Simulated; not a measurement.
**C: density, localisation and related maps**

The calculation's input:

```
crystal:
  lattice:
    - [2.5221, 0.0, 0.0]
    - [-1.26105, 2.1842026709, 0.0]
    - [0.0, 0.0, 4.1186]
  atoms:
    - { symbol: C, position: [0.6666666667, 0.3333333333, 0.9375] }
    - { symbol: C, position: [0.3333333333, 0.6666666667, 0.4375] }
    - { symbol: C, position: [0.6666666667, 0.3333333333, 0.5625] }
    - { symbol: C, position: [0.3333333333, 0.6666666667, 0.0625] }
hamiltonian:
  xc: pbe
  pseudopotentials: { kind: paw }
kpoints:
  mp_grid: { grid: [12, 12, 7] }
scf:
  occupations: { method: gaussian, width: 0.027 }
output:
  forces: true
  stress: true
  eigenvalues: true
  write_density: true
  write_potential: true
  elf: true
  volumetric_format: npy
```

Run with:

```sh
dft run input.yaml --threads 2 --pin off --max-ram 5632MiB --backend cpu --events-out ev --progress --plain --runs-dir out
```

Below, planes, directions and counts refer to the conventional cell (a = 2.52 Å, b = 2.52 Å, c = 4.12 Å, α = 90.00°, β = 90.00°, γ = 120.00°).

Space group P6₃/mmc; computed pressure about 3 GPa in this cell.

These are results of Kohn-Sham DFT of a periodic cell, PBE, built-in PAW, not measurements.

The density is the valence pseudo-density of a PAW calculation; it isn't the true density close to the nuclei.

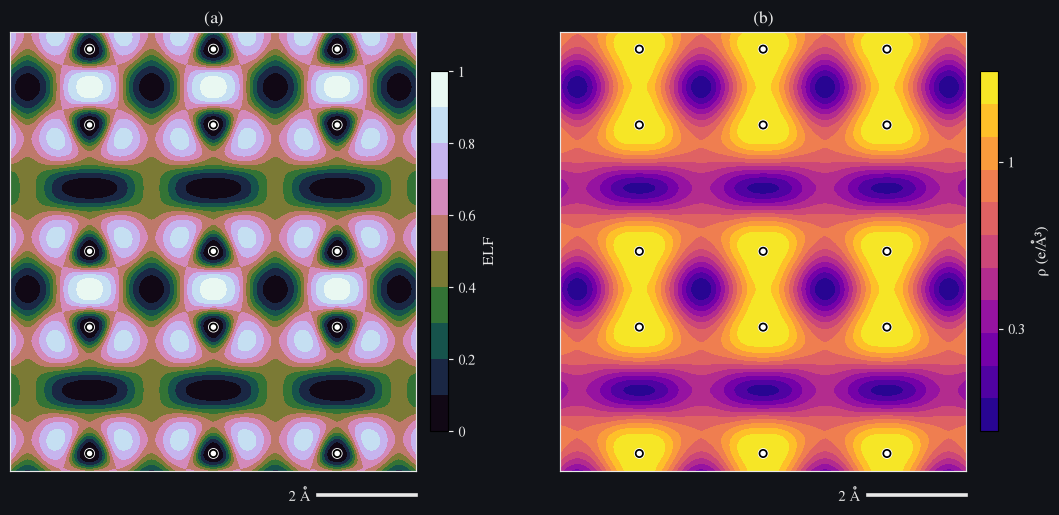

Figure 1. (a) ELF; (b) valence charge density (pseudo) on the (100) plane of the conventional cell. Circles mark the nuclei in the plane (C).

### Interpret the plot.

Atoms in the plane: C.
Atoms just off the plane (C, 0.7 Å away) can leave unmarked features too.
C–C (1.54 Å): the density is about 1.6 e/Å³ at the midpoint; the ELF peaks at about 0.95 between the atoms: a covalent bond.
Between the atoms the lowest density in this plane is 0.14 e/Å³.

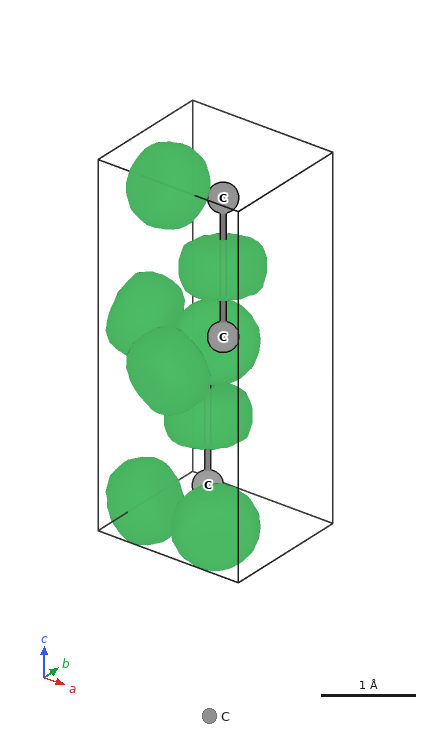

Figure 2. Isosurface of the ELF at 0.75 (green), seen slightly off an axis. Only the valence region is drawn (cores and ρ < 0.01 e/Å³ removed). Sticks mark near contacts.

### Where are the electrons localised?

At this value the surface marks out eight regions between bonded C–C atoms (shared pairs), counted in one cell of 4 atoms. Regions shared between cells count once.

### Does the calculation make it a metal, or give it a gap?

It is gapped, with a Kohn–Sham gap of 3.4 eV on the k-point mesh (the band edges may lie off the mesh, which would make the gap smaller).

Time and hardware: the PBE single point behind this (4 atoms in its input) took 1.8 s (wall time) on 2 threads of Intel Xeon at 2.5 GHz (Skylake/Cascade Lake), with a peak memory of 0.31 GiB. The host was shared with other jobs. The program was a development build.
